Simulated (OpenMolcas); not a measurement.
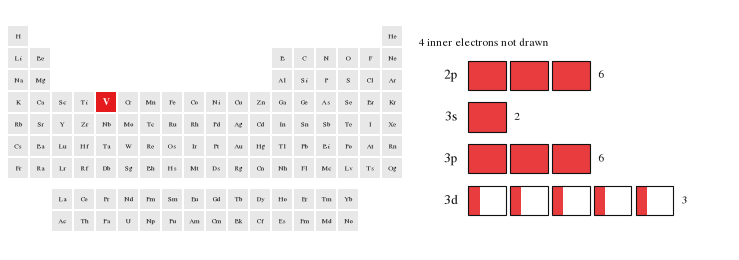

Figure 1. Left, the place of vanadium in the periodic table; right, the outer shells of the leading configuration of the lowest level: a box for each of the 2l + 1 orbitals, shaded by the share of the shell that is filled, with the electron count at the right.

# Run report: V²⁺, multiconfigurational calculation (part 1 of 2)

V²⁺, among 4 point charges of −2 e at 1.84 Å, tetrahedron (Td), whose field is part of the energies. Computed at this level: state-averaged CASSCF, active space 3 electrons in the shell 3d, basis ANO-RCC-VDZP, DKH2 scalar Hamiltonian, spin-orbit coupling by RASSI with atomic mean-field integrals (OpenMolcas).

## Log (extracts)
```
--- SEWARD ---
Basis set label: V.ANO-RCC...5S4P2D1F.

      Electronic valence basis set:
      ------------------
      Associated Effective Charge  23.000000 au
      Associated Actual Charge     23.000000 au
      Nuclear Model: Point charge

      Shell  nPrim  nBasis  Cartesian Spherical Contaminant
         s      21       5        X
         p      15       4        X
         d      10       2                 X
         f       6       1                 X
                  Relativistic Douglas-Kroll-Hess integrals:
                    - DKH order of Hamiltonian: 2
                    - DKH order of Properties : 0
                  Atomic mean-field integrals
--- RASSCF ---
Wave function specifications:
      -----------------------------

      Number of closed shell electrons          18
      Number of electrons in active shells       3
      Max number of holes in RAS1 space          0
      Max nr of electrons in RAS3 space          0
      Number of inactive orbitals                9
      Number of active orbitals                  5
      Number of secondary orbitals              20
      Spin quantum number                      1.5
      State symmetry                             1
Orbital specifications:
      -----------------------

      Symmetry species                           1
                                                 a
      Frozen orbitals                            0
      Inactive orbitals                          9
      Active orbitals                            5
      RAS1 orbitals                              0
      RAS2 orbitals                              5
      RAS3 orbitals                              0
      Secondary orbitals                        20
      Deleted orbitals                           0
      Number of basis functions                 34
      Number of CSFs                            10
      Number of root(s) required                10
      Iter CI   SX   CI       RASSCF       Energy    max ROT     max BLB   max BLB  Level Ln srch  Step   QN
          iter iter root      energy       change     param      element    value   shift minimum  type update
 Nr of preliminary CI iterations:   1
        1   1    7    0  -951.98347035    0.00E+00  -6.94E-02    7  20 1 -1.24E-01*  0.95   0.00    SX    NO
        2   1    7    0  -952.02951276   -4.60E-02* -5.99E-02   10  19 1  3.59E-02*  1.00   0.00    SX    NO
        3   1    6    0  -952.04264491   -1.31E-02* -4.96E-02   10  19 1  2.91E-02*  0.99   0.00    SX    NO
        4   1    6    0  -952.05062398   -7.98E-03* -4.07E-02   11  17 1  2.36E-02*  0.98   0.00    SX    NO
        5   1    6    0  -952.05590693   -5.28E-03* -5.03E-02   11  17 1  1.91E-02*  0.97   2.50    LS   YES
        6   1    7    0  -952.06092423   -5.02E-03* -5.97E-02   11  17 1  1.31E-02*  0.95   2.50    LS   YES
        7   1    7    0  -952.06445287   -3.53E-03*  4.66E-02    9  22 1 -2.12E-02*  0.93   1.69    QN   YES
        8   1    6    0  -952.06627255   -1.82E-03*  2.02E-02    9  22 1 -9.97E-03*  0.92   1.52    QN   YES
        9   1    6    0  -952.06694135   -6.69E-04*  9.34E-03   10  23 1 -4.13E-03*  0.91   1.48    LS   YES
       10   1    6    0  -952.06702059   -7.92E-05* -6.38E-03    7  20 1  3.59E-03*  0.91   1.04    QN   YES
       11   1    6    0  -952.06711667   -9.61E-05* -3.52E-03    8  21 1  2.16E-03*  0.91   1.56    LS   YES
       12   1    6    0  -952.06713084   -1.42E-05*  4.26E-04    9  22 1  1.35E-03*  0.91   1.01    QN   YES
       13   1    5    0  -952.06713266   -1.83E-06* -2.47E-04   12  25 1  2.63E-04*  0.91   1.58    LS   YES
       14   1    5    0  -952.06713295   -2.84E-07* -3.36E-04    9  22 1 -3.69E-04*  0.91   1.00    QN   YES
       15   1    5    0  -952.06713321   -2.58E-07*  1.21E-04    5  22 1 -8.69E-05   0.91   1.32    QN   YES
       16   1    4    0  -952.06713323   -2.17E-08*  5.05E-06    9  23 1 -1.93E-05   0.91   1.06    QN   YES
       17   1    4    0  -952.06713323   -5.47E-10   1.55E-06    7  24 1 -6.59E-06   0.91   1.35    QN   YES
      Convergence after 17 iterations
       18   1    4    0  -952.06713323   -5.74E-11   1.55E-06    9  10 1  7.15E-07   0.91   1.35    QN   YES
      Natural orbitals and occupation numbers for root  1
      sym 1:   0.863884   0.136116   1.000000   0.136116   0.863884
      Natural orbitals and occupation numbers for root  2
      sym 1:   0.095237   0.095237   0.904763   0.904763   1.000000
      Natural orbitals and occupation numbers for root  3
      sym 1:   0.095239   1.000000   0.904761   0.904761   0.095239
::    RASSCF root number  1 Total energy:   -952.08606011
::    RASSCF root number  2 Total energy:   -952.08606011
::    RASSCF root number  3 Total energy:   -952.08606011
::    RASSCF root number  4 Total energy:   -952.08177572
::    RASSCF root number  5 Total energy:   -952.08177572
::    RASSCF root number  6 Total energy:   -952.08177572
::    RASSCF root number  7 Total energy:   -952.06846939
::    RASSCF root number  8 Total energy:   -952.03311846
::    RASSCF root number  9 Total energy:   -952.03311846
::    RASSCF root number 10 Total energy:   -952.03311846
--- RASSCF ---
Wave function specifications:
      -----------------------------

      Number of closed shell electrons          18
      Number of electrons in active shells       3
      Max number of holes in RAS1 space          0
      Max nr of electrons in RAS3 space          0
      Number of inactive orbitals                9
      Number of active orbitals                  5
      Number of secondary orbitals              20
      Spin quantum number                      0.5
      State symmetry                             1
Orbital specifications:
      -----------------------

      Symmetry species                           1
                                                 a
      Frozen orbitals                            0
      Inactive orbitals                          9
      Active orbitals                            5
      RAS1 orbitals                              0
      RAS2 orbitals                              5
      RAS3 orbitals                              0
      Secondary orbitals                        20
      Deleted orbitals                           0
      Number of basis functions                 34
      Number of CSFs                            40
      Number of root(s) required                40
      Iter CI   SX   CI       RASSCF       Energy    max ROT     max BLB   max BLB  Level Ln srch  Step   QN
          iter iter root      energy       change     param      element    value   shift minimum  type update
 Nr of preliminary CI iterations:   1
        1   1    6    0  -951.98584139    0.00E+00   1.12E-02   12  25 1 -9.86E-03*  0.90   0.00    SX    NO
        2   1    6    0  -951.98689994   -1.06E-03*  4.44E-03    7  22 1 -1.06E-02*  0.89   0.00    SX    NO
        3   1    6    0  -951.98717633   -2.76E-04*  2.91E-03    7  22 1 -5.29E-03*  0.89   0.00    SX    NO
        4   1    6    0  -951.98727271   -9.64E-05*  2.10E-03    7  22 1 -3.05E-03*  0.88   0.00    SX    NO
        5   1    5    0  -951.98731038   -3.77E-05*  3.10E-03    7  22 1 -1.80E-03*  0.88   2.50    LS   YES
        6   1    5    0  -951.98733626   -2.59E-05*  1.40E-03   13  18 1  4.29E-04*  0.88   1.23    QN   YES
        7   1    5    0  -951.98734091   -4.65E-06*  1.31E-03   12  25 1  3.77E-04*  0.88   1.94    LS   YES
        8   1    5    0  -951.98734234   -1.44E-06* -6.25E-04    7  22 1  4.99E-04*  0.88   1.01    QN   YES
        9   1    5    0  -951.98734405   -1.71E-06* -4.54E-04   12  25 1  1.76E-04*  0.88   1.73    LS   YES
       10   1    5    0  -951.98734442   -3.69E-07* -4.77E-05    7  22 1 -8.49E-05   0.88   1.00    QN   YES
       11   1    5    0  -951.98734446   -3.39E-08* -4.66E-05    7  22 1 -4.05E-05   0.88   1.86    QN   YES
       12   1    5    0  -951.98734447   -9.74E-09  -3.05E-06    9  18 1  5.70E-06   0.88   1.02    QN   YES
      Convergence after 12 iterations
       13   1    5    0  -951.98734447   -1.17E-10  -3.05E-06    9  18 1  2.57E-06   0.88   1.02    QN   YES
      Natural orbitals and occupation numbers for root  1
      sym 1:   0.500000   0.666667   0.666667   0.666667   0.500000
      Natural orbitals and occupation numbers for root  2
      sym 1:   0.903698   0.198533   0.204196   0.892050   0.801523
      Natural orbitals and occupation numbers for root  3
      sym 1:   0.801523   0.198534   0.892049   0.204196   0.903698
::    RASSCF root number  1 Total energy:   -952.03729413
::    RASSCF root number  2 Total energy:   -952.02907028
::    RASSCF root number  3 Total energy:   -952.02907028
::    RASSCF root number  4 Total energy:   -952.02907026
::    RASSCF root number  5 Total energy:   -952.02178255
::    RASSCF root number  6 Total energy:   -952.02178254
::    RASSCF root number  7 Total energy:   -952.02178254
::    RASSCF root number  8 Total energy:   -952.01812886
::    RASSCF root number  9 Total energy:   -952.01812883
::    RASSCF root number 10 Total energy:   -952.01494854
::    RASSCF root number 11 Total energy:   -952.01494854
::    RASSCF root number 12 Total energy:   -952.01220775
::    RASSCF root number 13 Total energy:   -952.01220775
::    RASSCF root number 14 Total energy:   -952.01220768
::    RASSCF root number 15 Total energy:   -952.00779987
::    RASSCF root number 16 Total energy:   -952.00779987
::    RASSCF root number 17 Total energy:   -952.00779985
::    RASSCF root number 18 Total energy:   -952.00447934
::    RASSCF root number 19 Total energy:   -952.00447928
::    RASSCF root number 20 Total energy:   -952.00447928
::    RASSCF root number 21 Total energy:   -952.00399090
::    RASSCF root number 22 Total energy:   -952.00399090
::    RASSCF root number 23 Total energy:   -952.00399089
::    RASSCF root number 24 Total energy:   -951.99552417
::    RASSCF root number 25 Total energy:   -951.99552415
::    RASSCF root number 26 Total energy:   -951.99552415
::    RASSCF root number 27 Total energy:   -951.99038473
::    RASSCF root number 28 Total energy:   -951.99038473
::    RASSCF root number 29 Total energy:   -951.97361843
::    RASSCF root number 30 Total energy:   -951.96226177
```

(Continued in part 2.) Outcome of the run: converged.

Cost: the OpenMolcas run behind this needed 11 s of wall time on one thread (processor not recorded). The command was `OMP_NUM_THREADS=1 MOLCAS_MEM=1689 MOLCAS_PROJECT=a pymolcas a.inp > a.log`.
